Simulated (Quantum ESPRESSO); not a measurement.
**O K-edge XANES of Gd2TeO2 (I4/mmm)**

What does one-electron theory with a core hole give for the O K edge of Gd2TeO2 (I4/mmm)?

Program: Quantum ESPRESSO 7.5. Level of theory: X-ray absorption near-edge structure, plane-wave PAW LDA, one-electron final states by a Lanczos continued fraction, without spin-orbit coupling. Results are calculated unless marked as measured.

## 1. The structure

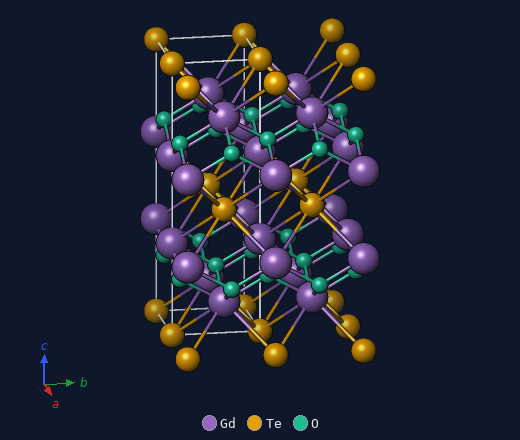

Start, viewed slightly off an axis; gadolinium purple, tellurium orange, oxygen teal. 2×2×1 cells are drawn. This picture shows the conventional cell, with its axes. Some periodic images of atoms are drawn too.

## 2. Ground state of the crystal

A plain self-consistent run shows whether there is a gap, which decides the set-up of the core-hole run.

The PAW data sets are made with ld1.x, with reconstruction data.

The input, scf.in:

```
&control
   calculation='scf', prefix='x', pseudo_dir='../pp', outdir='tmp', tprnfor=.true.
/
&system
   ibrav=0, nat=5, ntyp=4, nbnd=24
   ecutwfc=50, ecutrho=360
   occupations='smearing', smearing='mv', degauss=0.015
/
&electrons
   conv_thr=5.0e-08, electron_maxstep=120
   mixing_beta=0.5
/
ATOMIC_SPECIES
Gd 1.0 Gd.lda-spdn-kjpaw.UPF
Te 1.0 Te.lda-n-kjpaw.UPF
O3 1.0 O.lda-n-kjpaw.UPF
O 1.0 O.lda-n-kjpaw.UPF
CELL_PARAMETERS angstrom
  -1.98100000 1.98100000 6.26600000
  1.98100000 -1.98100000 6.26600000
  1.98100000 1.98100000 -6.26600000
ATOMIC_POSITIONS crystal
Gd   0.66067000 0.66067000 0.00000000
Gd   0.33933000 0.33933000 0.00000000
Te   0.00000000 0.00000000 0.00000000
O3   0.75000000 0.25000000 0.50000000
O    0.25000000 0.75000000 0.50000000
K_POINTS automatic
9 9 9 0 0 0
```

Started as:

```sh
OMP_NUM_THREADS=1 mpirun --oversubscribe --bind-to none -np 4 pw.x -nk 4 -in scf.in > scf.out
```

Output:

```text
     [... banner and references ...]
using ibrav=0 with symmetry is DISCOURAGED, use correct ibrav instead

     G-vector sticks info
     --------------------

     Using Slab Decomposition

     bravais-lattice index     =            0
     lattice parameter (alat)  =      12.9707  a.u.
     unit-cell volume          =     663.7674 (a.u.)^3
     number of atoms/cell      =            5
     number of atomic types    =            4
     number of electrons       =        40.00
     number of Kohn-Sham states=           24
     kinetic-energy cutoff     =      50.0000  Ry
     charge density cutoff     =     360.0000  Ry
     scf convergence threshold =      5.0E-08
     mixing beta               =       0.5000
     number of iterations used =            8  plain     mixing
     Exchange-correlation= SLA  PZ   NOGX NOGC
                           (   1   1   0   0   0   0   0)

     celldm(1)=  12.970665  celldm(2)=   0.000000  celldm(3)=   0.000000
     celldm(4)=   0.000000  celldm(5)=   0.000000  celldm(6)=   0.000000

     crystal axes: (cart. coord. in units of alat)
               a(1) = (  -0.288616   0.288616   0.912908 )
               a(2) = (   0.288616  -0.288616   0.912908 )
               a(3) = (   0.288616   0.288616  -0.912908 )

     reciprocal axes: (cart. coord. in units 2 pi/alat)
               b(1) = ( -0.000000  1.732403  0.547700 )
               b(2) = (  1.732403 -0.000000  0.547700 )
               b(3) = (  1.732403  1.732403  0.000000 )

     PseudoPot. #1 for Gd:     Pseudo is Projector augmented-wave + core cor, Zval = 11.0

     PseudoPot. #2 for Te:     Pseudo is Projector augmented-wave + core cor, Zval =  6.0

     ../pp/O.lda-n-kjpaw.UPF
     Pseudo is Projector augmented-wave + core cor, Zval =  6.0
     Shape of augmentation charge: PSQ
     Using radial grid of 1095 points,  4 beta functions with:
                l(1) =   0
                l(2) =   0
                l(3) =   1
                l(4) =   1
     Q(r) pseudized with 0 coefficients

     ../pp/O.lda-n-kjpaw.UPF
     Pseudo is Projector augmented-wave + core cor, Zval =  6.0
     Shape of augmentation charge: PSQ
     Using radial grid of 1095 points,  4 beta functions with:
                l(1) =   0
                l(2) =   0
                l(3) =   1
                l(4) =   1
     Q(r) pseudized with 0 coefficients

     atomic species   valence    mass     pseudopotential
     Gd               11.00     1.00000     Gd( 1.00)
     Te                6.00     1.00000     Te( 1.00)
     O3                6.00     1.00000     O ( 1.00)
     O                 6.00     1.00000     O ( 1.00)

      8 Sym. Ops. (no inversion) found

   Cartesian axes

     site n.     atom                  positions (alat units)
         1        Gd     tau(   1) = (   0.0000000   0.0000000   1.2062619  )
         2        Gd     tau(   2) = (   0.0000000   0.0000000   0.6195542  )
         3        Te     tau(   3) = (   0.0000000   0.0000000   0.0000000  )
         4        O3     tau(   4) = (  -0.0000000   0.2886165   0.4564540  )
         5        O      tau(   5) = (   0.2886165   0.0000000   0.4564540  )

     number of k points=    75  Marzari-Vanderbilt smearing, width (Ry)=  0.0150
                       cart. coord. in units 2pi/alat
        k(    1) = (   0.0000000   0.0000000   0.0000000), wk =   0.0027435
        k(    2) = (   0.1924892   0.1924892   0.0000000), wk =   0.0109739
        k(    3) = (   0.3849784   0.3849784   0.0000000), wk =   0.0109739
        k(    4) = (   0.5774676   0.5774676   0.0000000), wk =   0.0109739
        k(    5) = (   0.7699568   0.7699568   0.0000000), wk =   0.0109739
[...]
k(   73) = (   0.1924892   1.3474245  -0.0000000), wk =   0.0219479
        k(   74) = (  -0.0000000  -0.0000000   0.4868447), wk =   0.0054870
        k(   75) = (   0.0000000   1.5399137   0.0000000), wk =   0.0109739

[...]
k =-0.0000-0.1925 0.1826 (  3966 PWs)   bands (ev):

[...]
k =-0.0000-0.3850 0.2434 (  3968 PWs)   bands (ev):

[...]
k = 0.1925-0.1925 0.2434 (  3973 PWs)   bands (ev):

[...]
k =-0.0000-0.5775 0.3043 (  3964 PWs)   bands (ev):

[...]
k = 0.1925-0.3850 0.3043 (  3974 PWs)   bands (ev):

[...]
k = 0.0000 0.9624-0.1826 (  3967 PWs)   bands (ev):

[...]
k =-1.5399-0.5775-0.1826 (  3974 PWs)   bands (ev):

[...]
k =-1.3474-0.3850-0.1826 (  3971 PWs)   bands (ev):

[...]
k =-0.0000 0.7700-0.1217 (  3966 PWs)   bands (ev):

[...]
k = 0.1925 0.9624-0.1217 (  3968 PWs)   bands (ev):

[...]
k =-1.3474-0.5775-0.1217 (  3963 PWs)   bands (ev):

[...]
k = 0.0000 0.5775-0.0609 (  3987 PWs)   bands (ev):

[...]
k = 0.1925 0.7700-0.0609 (  3968 PWs)   bands (ev):

[...]
k = 0.3850 0.9624-0.0609 (  3954 PWs)   bands (ev):

[...]
k =-1.1549-0.5775-0.0609 (  3949 PWs)   bands (ev):

[...]
k =-0.0000 0.3850-0.0000 (  3981 PWs)   bands (ev):

[...]
k =-0.0000-0.0000 0.2434 (  3967 PWs)   bands (ev):

[...]
k =-0.0000-0.1925 0.3043 (  3982 PWs)   bands (ev):

[...]
k =-0.0000-0.3850 0.3651 (  3976 PWs)   bands (ev):

[...]
k = 0.1925-0.1925 0.3651 (  3964 PWs)   bands (ev):

[...]
k =-1.5399-0.3850-0.1217 (  3970 PWs)   bands (ev):

[...]
k =-0.0000 0.9624-0.0609 (  3972 PWs)   bands (ev):

[...]
k = 0.1925 1.1549-0.0609 (  3967 PWs)   bands (ev):

[...]
k =-1.3474-0.3850-0.0609 (  3964 PWs)   bands (ev):

[...]
k = 0.1925 0.9624 0.0000 (  3974 PWs)   bands (ev):

[...]
k = 0.3850 1.1549 0.0000 (  3954 PWs)   bands (ev):

[...]
k =-0.0000-0.0000 0.3651 (  3974 PWs)   bands (ev):

[...]
k =-0.0000-0.1925 0.4260 (  3968 PWs)   bands (ev):

[...]
k = 0.0000 1.3474-0.0609 (  3946 PWs)   bands (ev):

[...]
k =-1.5399-0.1925-0.0609 (  3965 PWs)   bands (ev):

[...]
k =-0.0000 1.1549-0.0000 (  3974 PWs)   bands (ev):

[...]
k = 0.1925 1.3474-0.0000 (  3965 PWs)   bands (ev):

[...]
k =-0.0000-0.0000 0.4868 (  3962 PWs)   bands (ev):

[...]
k = 0.0000 1.5399 0.0000 (  3966 PWs)   bands (ev):

   -34.0006 -33.9409 -12.5055 -11.8594 -11.7402 -11.6056 -11.4920 -11.4729
    -7.7505  -7.3035  -1.0540   4.9043   5.0078   5.0223   5.2801   6.5546
     6.7951   7.5090   8.4650   9.1824  11.6435  12.8264  13.0259  14.2891

     the Fermi energy is    10.3570 ev

!    total energy              =   -1517.36721551 Ry
     total all-electron energy =    -58933.102960 Ry
     estimated scf accuracy    <       0.00000003 Ry
     smearing contrib. (-TS)   =       0.00000003 Ry
     internal energy E=F+TS    =   -1517.36721554 Ry

     The total energy is F=E-TS. E is the sum of the following terms:
     one-electron contribution =     -78.45500791 Ry
     hartree contribution      =      62.23147695 Ry
     xc contribution           =    -156.63258347 Ry
     ewald contribution        =    -164.28007663 Ry
     one-center paw contrib.   =   -1180.23102449 Ry

     convergence has been achieved in  14 iterations

     Forces acting on atoms (cartesian axes, Ry/au):

     atom    1 type  1   force =     0.00000000    0.00000000    0.03967656
     atom    2 type  1   force =    -0.00000000   -0.00000000   -0.03967656
     atom    3 type  2   force =     0.00000000    0.00000000    0.00000000
     atom    4 type  3   force =     0.00000000   -0.00000000   -0.00000000
     atom    5 type  4   force =    -0.00000000    0.00000000   -0.00000000

     Total force =     0.056111     Total SCF correction =     0.000473

     XML data file, charge density, pseudopotentials, collected wavefunctions

=------------------------------------------------------------------------------=
   JOB DONE.
=------------------------------------------------------------------------------=
```

Elapsed: 85 s, on 4 MPI ranks of Intel Xeon Platinum 8488C (Sapphire Rapids), shared host; peak memory 0.21 GiB.

Absorbing atoms carry a label of their own (element plus a letter or digit), as the spectrum program needs them as separate species.

The mesh shows a gap of 1.27 eV, so the hole is first treated in a charged cell, without the excited electron.

## 3. Spectrum without a core hole, O atom 4

Without a hole the spectrum is the empty density of states of the right symmetry on the absorber, weighted by matrix elements. It needs only the small cell and serves as the baseline.

The absorber has 4 Gd at 2.28 Å (distorted tetrahedral, site symmetry -4m2).

The input, xspectra.in:

```
&input_xspectra
   calculation='xanes_dipole', edge='K'
   prefix='x', outdir='tmp', xiabs=3, xe0=10.224
   xonly_plot=.false., x_save_file='xanes.sav'
   xniter=3000, xcheck_conv=20, xerror=0.005
   xcoordcrys=.false., xepsilon(1)=1, xepsilon(2)=0, xepsilon(3)=0
/
&plot
   xnepoint=413, xemin=-10, xemax=45, terminator=.true., cut_occ_states=.true.
   xgamma=0.4
/
&pseudos
   filecore='../O.wfc'
/
&cut_occ
   cut_desmooth=0.1, cut_stepl=0.05, cut_stepu=0.05, cut_ierror=1e-5
/
8 8 8 0 0 0
```

Started as:

```sh
OMP_NUM_THREADS=1 mpirun --oversubscribe --bind-to none -np 4 xspectra.x -nk 4 -in xspectra.in > xspectra.out
```

Output:

```text
     [... banner and references ...]
Reading input_file

     calculation: xanes_dipole

     xepsilon  [cartesian coordinates]:   1.000000   0.000000   0.000000

     xonly_plot: FALSE
        => complete calculation: Lanczos + spectrum plot

     filecore (core-wavefunction file): ../O.wfc

     main plot parameters:
        cut_occ_states: TRUE
        gamma_mode:  constant
        -> using xgamma [eV]:  0.40
        xemin [eV]: -10.00
        xemax [eV]:  45.00
        xnepoint:  413
        xe0 [eV]:  10.224000 (energy zero read in input file)

[...]
Results of STEP 1 successfully written in x_save_file
     x_save_file name:
     ->  xanes.sav
     x_save_file version:  2

     ... End STEP 1 ...

     ... Begin STEP 2 ...

     The spectrum is calculated using the following parameters:
        xe0 [eV]:   10.2240
        the occupied states are elimintate from the spectrum
        xemin [eV]: -10.00
        xemax [eV]:  45.00
        xnepoint:  413
        constant broadening parameter [eV]:    0.400
        Core level energy [eV]:  -543.1
         (from electron binding energy of neutral atoms in X-ray data booklet)

     Cross-section successfully written in xanes.dat

     ... End STEP 2 ...

                                END JOB XSpectra
```

It took 8 min on 4 MPI ranks; peak memory 0.17 GiB.

The O K spectrum, O atom 4, no core hole (energy from the lowest empty level; intensity scaled to a mean of 1 over the first 20 eV; the points at xe0, where the cut of filled states can leave a spike, are interpolated; polarised curves are means over the symmetry-equivalent atoms):

| E (eV) | isotropic | ε ⊥ c | ε ∥ c |
| --- | --- | --- | --- |
| -2.0 | 0.05 | 0.04 | 0.06 |
| -0.5 | 0.11 | 0.10 | 0.13 |
| 1.0 | 0.43 | 0.30 | 0.69 |
| 2.5 | 1.48 | 1.51 | 1.42 |
| 4.0 | 1.33 | 1.21 | 1.57 |
| 5.5 | 1.84 | 1.75 | 2.03 |
| 7.0 | 0.98 | 0.87 | 1.18 |
| 8.5 | 0.80 | 0.82 | 0.77 |
| 10.0 | 0.94 | 1.14 | 0.53 |
| 11.5 | 1.26 | 1.27 | 1.23 |
| 13.0 | 0.86 | 0.93 | 0.71 |
| 14.5 | 0.93 | 1.03 | 0.73 |
| 16.0 | 0.75 | 0.74 | 0.77 |
| 17.5 | 0.81 | 0.79 | 0.85 |
| 19.0 | 0.66 | 0.64 | 0.71 |
| 20.5 | 0.64 | 0.65 | 0.64 |
| 22.0 | 0.68 | 0.57 | 0.90 |
| 23.5 | 0.78 | 0.73 | 0.89 |
| 25.0 | 0.64 | 0.60 | 0.72 |
| 26.5 | 0.72 | 0.69 | 0.79 |
| 28.0 | 0.72 | 0.68 | 0.80 |
| 29.5 | 0.72 | 0.74 | 0.67 |
| 31.0 | 0.65 | 0.69 | 0.56 |

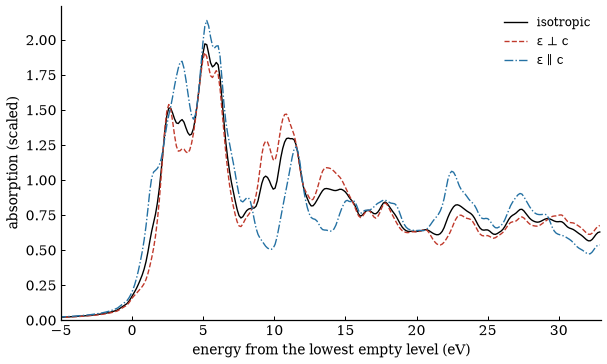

The O K edge, O atom 4, no core hole: main maxima at 2.6, 5.1 and 5.9 eV.

Main maxima below 24 eV (height): 2.6 eV (1.51), 5.1 eV (1.97), 5.9 eV (1.84), 9.4 eV (1.03), 11.0 eV (1.30) and 13.7 eV (0.94). A K edge sees empty p states on the absorber.

## 4. Another broadening

The final state's lifetime shortens with energy, so measured features broaden above the edge; the saved Lanczos coefficients are redrawn with a width that grows.

The input, xspectra_plot.in:

```
&input_xspectra
   calculation='xanes_dipole', edge='K'
   prefix='x', outdir='tmp', xiabs=3, xe0=10.224
   xonly_plot=.true., x_save_file='xanes.sav'
   xniter=3000, xcheck_conv=20, xerror=0.005
   xcoordcrys=.false., xepsilon(1)=1, xepsilon(2)=0, xepsilon(3)=0
/
&plot
   xnepoint=413, xemin=-10, xemax=45, terminator=.true., cut_occ_states=.true.
   gamma_mode='variable', gamma_energy(1)=4, gamma_energy(2)=25, gamma_value(1)=0.3, gamma_value(2)=2.5
/
&pseudos
   filecore='../O.wfc'
/
&cut_occ
   cut_desmooth=0.1, cut_stepl=0.05, cut_stepu=0.05, cut_ierror=1e-5
/
8 8 8 0 0 0
```

Started as:

```sh
OMP_NUM_THREADS=1 xspectra.x -in xspectra_plot.in > xspectra_plot.out
```

Output:

```text
     [... banner and references ...]
Reading input_file
     -------------------------------------------------------------------------

     calculation: xanes_dipole

     xonly_plot: TRUE
        => only the spectrum plot

     main plot parameters:
        cut_occ_states: TRUE
        gamma_mode:  variable
        -> first, constant up to point ( 4.00, 0.30) [eV]
        -> then, linear up to point (25.00, 2.50) [eV]
        -> finally, constant up to xemax
        xemin [eV]: -10.00
        xemax [eV]:  45.00
        xnepoint:  413
[...]
xemin [eV]: -10.00
        xemax [eV]:  45.00
        xnepoint:  413
        energy-dependent broadening parameter:
         -> first, constant up to point ( 4.00, 0.30) [eV]
         -> then, linear up to point (25.00, 2.50) [eV]
         -> finally, constant up to xemax
        Core level energy [eV]:  -543.1
         (from electron binding energy of neutral atoms in X-ray data booklet)

     Cross-section successfully written in xanes.dat

     -------------------------------------------------------------------------
                                END JOB XSpectra
     -------------------------------------------------------------------------
[key lines of the parts left out:]
Fermi level [eV]:   9.5877
```

Wall time 13 s (1 MPI rank); peak memory 0.07 GiB.

With a Lorentzian half width 0.3 eV up to 4 eV, rising linearly to 2.5 eV at 25 eV (counted from xe0, 0.6 eV below the zero used here), the maxima are 2.6 eV (1.66), 3.5 eV (1.50), 5.1 eV (1.90) and 11.0 eV (1.10).

## 5. Reference energy of the supercell

The photon energy needs a difference of total energies, so the cell and mesh of the coming hole run are first run without a hole.

The input, scf.in:

```
&control
   calculation='scf', prefix='x', pseudo_dir='../pp', outdir='tmp', tprnfor=.true.
/
&system
   ibrav=0, nat=10, ntyp=3, nbnd=44
   ecutwfc=50, ecutrho=360
   occupations='fixed'
/
&electrons
   conv_thr=1.0e-07, electron_maxstep=120
   mixing_beta=0.5
/
ATOMIC_SPECIES
Gd 1.0 Gd.lda-spdn-kjpaw.UPF
Te 1.0 Te.lda-n-kjpaw.UPF
O 1.0 O.lda-n-kjpaw.UPF
CELL_PARAMETERS angstrom
  3.96200000 -3.96200000 0.00000000
  3.96200000 3.96200000 0.00000000
  -1.98100000 1.98100000 6.26600000
ATOMIC_POSITIONS crystal
Gd   0.66067000 0.00000000 0.32134000
Gd   0.16067000 0.50000000 0.32134000
Gd   0.33933000 0.00000000 0.67866000
Gd   0.83933000 0.50000000 0.67866000
Te   0.00000000 0.00000000 0.00000000
Te   0.50000000 0.50000000 0.00000000
O    0.00000000 0.25000000 0.50000000
O    0.50000000 0.75000000 0.50000000
O    0.50000000 0.25000000 0.50000000
O    0.00000000 0.75000000 0.50000000
K_POINTS automatic
4 3 4 0 0 0
```

Started as:

```sh
OMP_NUM_THREADS=1 mpirun --oversubscribe --bind-to none -np 4 pw.x -nk 4 -in scf.in > scf.out
```

Output:

```text
     [... banner and references ...]
[banner, memory and clock lines left out]
Found identity + (  0.5000 -0.5000  0.0000) symmetry
     This is a supercell, fractional translations are disabled
     using ibrav=0 with symmetry is DISCOURAGED, use correct ibrav instead

     G-vector sticks info

     bravais-lattice index     =            0
     lattice parameter (alat)  =      10.5884  a.u.
     unit-cell volume          =    1327.5348 (a.u.)^3
     number of atoms/cell      =           10
[...]
Forces acting on atoms (cartesian axes, Ry/au):

     atom    1 type  1   force =     0.00000000    0.00000000    0.03938071
     atom    2 type  1   force =     0.00000000    0.00000000    0.03938055
     atom    3 type  1   force =     0.00000000    0.00000000   -0.03938071
[...]
atom    9 type  3   force =    -0.00000128   -0.00000128    0.00000000
     atom   10 type  3   force =     0.00000128    0.00000128   -0.00000000

     Total force =     0.078761     Total SCF correction =     0.000170

     XML data file, charge density, pseudopotentials, collected wavefunctions
[key lines of the parts left out:]
!    total energy              =   -3034.73419728 Ry
convergence has been achieved in  15 iterations
```

Run time: 48 s. Hardware: 4 MPI ranks; peak memory 0.29 GiB.

Reference energy: -1603651.424 eV with the cores included.

(Part 1 of 4 ends here.)

[Banner, clock and machine lines of the logs are left out without a mark of their own.]

[Logs are printed without paths, hosts, clocks, repeated set-up lines and the standing remarks that a program may print on its own settings, such as how far it seeks lower states.]

[Hosts, paths, dates, database ids (printed as entryN), source tags and the programs' standing remarks are cut or masked in the printed files.]

[Lists of maxima count a maximum above −3 eV only where it reaches 4 % of the highest in the window and stands out from its surroundings by 2 % of it (1.5 % where it reaches 55 %); shoulders and weaker maxima are passed over, and of the rest the first, up to two pre-edge ones and the few strongest are named.]
